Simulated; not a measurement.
# WClF₅: a spread of methods and bases, part 2 of 2

Gaussian basis; the settings change from run to run. The steps go on from the part before.

## (6) RPBE/def2-SVP

Options: unrestricted orbitals, coordinates scaled by 1.12, high accuracy.

The input, in.yaml:

```yaml
crystal:
  periodic: [false, false, false]
  atoms:
    - {symbol: F, position_ang: [-1.170771, 0.840695, -1.461537]}
    - {symbol: W, position_ang: [0.037477, 0.015285, -0.016829]}
    - {symbol: F, position_ang: [0.834200, -1.264386, -1.415406]}
    - {symbol: F, position_ang: [1.492884, 1.390763, -0.517519]}
    - {symbol: F, position_ang: [-0.691096, 1.358963, 1.358686]}
    - {symbol: F, position_ang: [1.313782, -0.745554, 1.404612]}
    - {symbol: Cl, position_ang: [-1.747933, -1.671926, 0.596812]}
basis:
  gaussian: {orbitals: def2-SVP}
magnetization: {spin_polarized: true, initial_magnetization: 0}
hamiltonian: {xc: {name: RPBE}}
accuracy: high
```

The run is started by

```
> dft run in.yaml --threads 4 --pin off --events-out ev --progress --plain --max-ram 11315MiB
```

The log of the run:

```text
Functional definition: RPBE
  name "RPBE"
  cite "Hammer, Hansen & Nørskov, Phys. Rev. B 59, 7413 (1999) doi:10.1103/PhysRevB.59.7413"
  cite "Perdew, Burke & Ernzerhof, Phys. Rev. Lett. 77, 3865 (1996) doi:10.1103/PhysRevLett.77.3865"
  parameter kappa = 0.804
  parameter beta = 0.06672455060314922
  exchange = rpbe_x(kappa = kappa, mu = beta*pi^2/3)
  correlation = pbe_c(beta = beta)
2532 factors; integrals over basis functions are off by at most 3.7e-9 eV
mean field evaluation 1: about -27901.7810 eV, gradient 6.8e1 eV
mean field evaluation 2: about -27492.7546 eV, gradient 2.9e2 eV
mean field evaluation 4: about -27915.7469 eV, gradient 3.6e1 eV
mean field evaluation 8: about -27922.1963 eV, gradient 6.2e0 eV
mean field evaluation 16: about -27922.3988 eV, gradient 1.8e-2 eV
mean field -27922.39883909 eV, -1026.1292308547 hartree, gradient 9.0e-9 eV, S^2 0.000000; 0 other end points of the search recorded, 0 dependent functions left out
reference -27922.39884477 eV, -1026.1292310635 hartree; 38, 38 occupied and 82, 82 virtual orbitals, 2532 factors
Total energy: -27922.39884477 eV, -1026.1292310635 hartree
```

Run time: 2.5 s. Hardware: 4 threads of AMD EPYC 9R45, shared host.

⟨S²⟩ 0.000.

## (7) PBEsol/def2-SVPD

The input, in.yaml:

```yaml
crystal:
  periodic: [false, false, false]
  atoms:
    - {symbol: F, position_ang: [-1.045332, 0.750620, -1.304944]}
    - {symbol: W, position_ang: [0.033462, 0.013648, -0.015026]}
    - {symbol: F, position_ang: [0.744822, -1.128916, -1.263756]}
    - {symbol: F, position_ang: [1.332933, 1.241752, -0.462071]}
    - {symbol: F, position_ang: [-0.617050, 1.213360, 1.213112]}
    - {symbol: F, position_ang: [1.173020, -0.665673, 1.254118]}
    - {symbol: Cl, position_ang: [-1.560654, -1.492791, 0.532868]}
basis:
  gaussian: {orbitals: def2-SVPD}
hamiltonian: {xc: {name: PBEsol}}
output: {forces: true}
```

The command is unchanged.

The log of the run:

```text
Functional definition: PBEsol
  name "PBEsol"
  cite "Perdew et al., Phys. Rev. Lett. 100, 136406 (2008) doi:10.1103/PhysRevLett.100.136406"
  cite "Perdew, Burke & Ernzerhof, Phys. Rev. Lett. 77, 3865 (1996) doi:10.1103/PhysRevLett.77.3865"
  parent pbesol
  exchange = pbesol_x
  correlation = pbesol_c
1517 factors; their error is unknown
mean field evaluation 1: about -27838.5407 eV, gradient 8.3e1 eV
mean field evaluation 2: about -27679.8855 eV, gradient 3.1e2 eV
mean field evaluation 4: about -27848.9536 eV, gradient 2.7e1 eV
mean field evaluation 8: about -27850.2778 eV, gradient 2.7e-1 eV
mean field evaluation 16: about -27850.2181 eV, gradient 6.3e-4 eV
mean field -27850.21814344 eV, -1023.4766392157 hartree, gradient 1.7e-5 eV, S^2 0.000000; 0 other end points of the search recorded, 0 dependent functions left out
the calculation of the forces begins
reference -27850.21819657 eV, -1023.4766411680 hartree; 38, 38 occupied and 139, 139 virtual orbitals, 1517 factors
Total energy: -27850.21819657 eV, -1023.4766411680 hartree
Atom 0 at    -1.045332     0.750620    -1.304944 Å, force    -0.544846     0.356392    -0.636721 eV/Å
Atom 1 at     0.033462     0.013648    -0.015026 Å, force    -0.278773    -0.263478     0.095740 eV/Å
Atom 2 at     0.744822    -1.128916    -1.263756 Å, force     0.343279    -0.575747    -0.616418 eV/Å
Atom 3 at     1.332933     1.241752    -0.462071 Å, force     0.595757     0.562944    -0.204632 eV/Å
Atom 4 at    -0.617050     1.213360     1.213112 Å, force    -0.332385     0.586388     0.612466 eV/Å
Atom 5 at     1.173020    -0.665673     1.254118 Å, force     0.555860    -0.346226     0.632926 eV/Å
Atom 6 at    -1.560654    -1.492791     0.532868 Å, force    -0.338893    -0.320272     0.116639 eV/Å
Dipole moment:    -0.113987    -0.107711     0.039172 e Å
```

Wall time 1.1 s (4 threads of AMD EPYC 9R45, shared host).

Largest force 0.911 eV/Å, dipole 0.78 D.

## (8) LC-wPBE/def2-SVP

Options: a point charge of 2.00 e beside it.

Edit in.yaml of step 7 so:

```diff
@@ -11,4 +11,3 @@
 basis:
-  gaussian: {orbitals: def2-SVPD}
-hamiltonian: {xc: {name: PBEsol}}
-output: {forces: true}
+  gaussian: {orbitals: def2-SVP, point_charges: [{charge: 2.00, position_ang: [5.813, 0.935, 0.500]}]}
+hamiltonian: {xc: {name: LC-wPBE}}
```

The command is unchanged.

The log of the run:

```text
Functional definition: LC-wPBE
  name "LC-wPBE"
  cite "Vydrov & Scuseria, J. Chem. Phys. 125, 234109 (2006) doi:10.1063/1.2409292"
  cite "Heyd & Scuseria, J. Chem. Phys. 120, 7274 (2004) doi:10.1063/1.1668634"
  cite "Ernzerhof & Perdew, J. Chem. Phys. 109, 3313 (1998) doi:10.1063/1.476928"
  cite "Perdew, Burke & Ernzerhof, Phys. Rev. Lett. 77, 3865 (1996) doi:10.1103/PhysRevLett.77.3865"
  parent pbe
  parameter omega = 0.4/bohr
  exchange = pbe_x_sr(omega) + exact_x_lr(omega)
  correlation = pbe_c
1242 factors; their error is unknown
318 factors; integrals over basis functions are off by at most 1.3e-5 eV
mean field evaluation 1: about -27902.4654 eV, gradient 8.3e1 eV
mean field evaluation 2: about -27874.3990 eV, gradient 1.6e2 eV
mean field evaluation 4: about -27915.1242 eV, gradient 4.6e0 eV
mean field evaluation 8: about -27915.1647 eV, gradient 1.0e-1 eV
mean field evaluation 16: about -27915.0833 eV, gradient 2.0e-4 eV
mean field -27915.08325376 eV, -1025.8603880527 hartree, gradient 4.4e-5 eV, S^2 0.000000; 0 other end points of the search recorded, 0 dependent functions left out
reference -27915.08325377 eV, -1025.8603880532 hartree; 38, 38 occupied and 82, 82 virtual orbitals, 1242 factors
Total energy: -27915.08325377 eV, -1025.8603880532 hartree
```

Wall time 0.8 s (4 threads of AMD EPYC 9R45, shared host).

## (9) revPBE0/ANO-RCC-VTZP

This run has high accuracy, the search for lower states set to off.

Edit in.yaml of step 8 so:

```diff
@@ -11,3 +11,6 @@
 basis:
-  gaussian: {orbitals: def2-SVP, point_charges: [{charge: 2.00, position_ang: [5.813, 0.935, 0.500]}]}
-hamiltonian: {xc: {name: LC-wPBE}}
+  gaussian: {orbitals: ANO-RCC-VTZP}
+hamiltonian: {xc: {name: revPBE0}}
+accuracy: high
+scf: {lower_state_search: off}
+output: {forces: true}
```

Same command.

The log of the run:

```text
Functional definition: revPBE0
  name "revPBE0"
  cite "Zhang & Yang, Phys. Rev. Lett. 80, 890 (1998) doi:10.1103/PhysRevLett.80.890"
  cite "Adamo & Barone, J. Chem. Phys. 110, 6158 (1999) doi:10.1063/1.478522"
  cite "Perdew, Burke & Ernzerhof, Phys. Rev. Lett. 77, 3865 (1996) doi:10.1103/PhysRevLett.77.3865"
  parameter a = 0.25
  parameter kappa = 1.245
  parameter beta = 0.06672455060314922
  exchange = (1 - a)*pbe_x(kappa = kappa, mu = beta*pi^2/3) + a*exact_x
  correlation = pbe_c(beta = beta)
these checks for a lower state are left out or cut short: stability, starts, cluster_reference, orbital_swaps, neighbouring_geometries, increment
5571 factors; integrals over basis functions are off by at most 5.8e-9 eV
mean field evaluation 1: about -465493.4675 eV, gradient 9.9e1 eV
mean field evaluation 2: about -465376.3269 eV, gradient 3.3e2 eV
mean field evaluation 4: about -465506.3160 eV, gradient 1.1e1 eV
mean field evaluation 8: about -465506.6041 eV, gradient 1.3e0 eV
mean field evaluation 16: about -465506.6070 eV, gradient 4.6e-4 eV
mean field -465506.60704856 eV, -17107.0522773235 hartree, gradient 4.1e-8 eV, S^2 0.000000; 0 other end points of the search recorded, 0 dependent functions left out
the calculation of the forces begins
reference -465506.60705433 eV, -17107.0522775356 hartree; 68, 68 occupied and 220, 220 virtual orbitals, 5571 factors
Total energy: -465506.60705433 eV, -17107.0522775356 hartree
Relativity: scalar
Atom 0 at    -1.045332     0.750620    -1.304944 Å, force     0.026233    -0.013004     0.026517 eV/Å
Atom 1 at     0.033462     0.013648    -0.015026 Å, force     0.078687     0.074302    -0.027059 eV/Å
Atom 2 at     0.744822    -1.128916    -1.263756 Å, force    -0.012162     0.027630     0.025501 eV/Å
Atom 3 at     1.332933     1.241752    -0.462071 Å, force    -0.047340    -0.044831     0.016595 eV/Å
Atom 4 at    -0.617050     1.213360     1.213112 Å, force     0.017024    -0.022532    -0.027560 eV/Å
Atom 5 at     1.173020    -0.665673     1.254118 Å, force    -0.021233     0.017397    -0.028329 eV/Å
Atom 6 at    -1.560654    -1.492791     0.532868 Å, force    -0.041209    -0.038962     0.014334 eV/Å
Dipole moment:    -0.145209    -0.137215     0.049903 e Å
Checks for a lower state left out: stability, starts, cluster_reference, orbital_swaps, neighbouring_geometries, increment
```

Run time: 3.8 min. Hardware: 4 threads of AMD EPYC 9R45, shared host; peak memory 3.5 GiB.

Largest force 0.112 eV/Å, dipole 0.99 D.

## (10) All runs side by side

```
               level  charge  multiplicity               geometry  functions  energy (eV)     time
   wB97M-V/def2-TZVP       0             3                 shaken        232   -27970.390     20 s
     SPW92/def2-TZVP       0             1   shaken, point charge        232   -27818.403    0.9 s
     PBE/def2-mTZVPP       0             1  relaxed, point charge        183   -27930.837    1.1 s
  CAM-B3LYP/def2-SVP       0             1                 scaled        120   -27908.713      9 s
       RPBE/def2-SVP       0             1                 scaled        120   -27922.399    2.5 s
    PBEsol/def2-SVPD       0             1                relaxed        177   -27850.218    1.1 s
    LC-wPBE/def2-SVP       0             1  relaxed, point charge        120   -27915.083    0.8 s
revPBE0/ANO-RCC-VTZP       0             1                relaxed        288  -465506.607  3.8 min
```

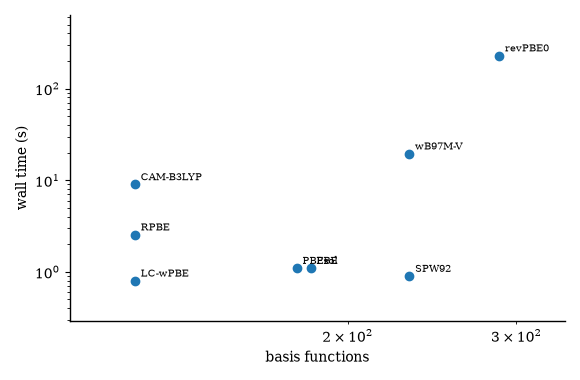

Wall time against the number of basis functions (shared host).

## (11) What came out

This closing draws on all 2 parts.

| quantity | value |
| --- | --- |
| runs | 8 |
| quickest | LC-wPBE/def2-SVP, 0.8 s |
| slowest | revPBE0/ANO-RCC-VTZP, 3.8 min |
| spread of total energies, same state and geometry | 437656.4 eV |
| dipole, same state and geometry | 0.78 to 0.99 D |

In words: revPBE0/ANO-RCC-VTZP took 287 times as long as LC-wPBE/def2-SVP. The jobs differ in tasks and options as well as level. The totals spread over 437656 eV; they can't be compared across methods or bases. Some of these runs are scalar-relativistic and others not, which shifts the totals of all-electron atoms past neon by several eV an atom and more; core potentials, where a basis has them, take the core out of the total altogether. At the PBE0-D4/def2-TZVP geometry and in the same state, the sound runs without point charges leave forces up to 0.91 eV/Å (PBEsol/def2-SVPD), against 6.4 eV/Å where the atoms were moved.
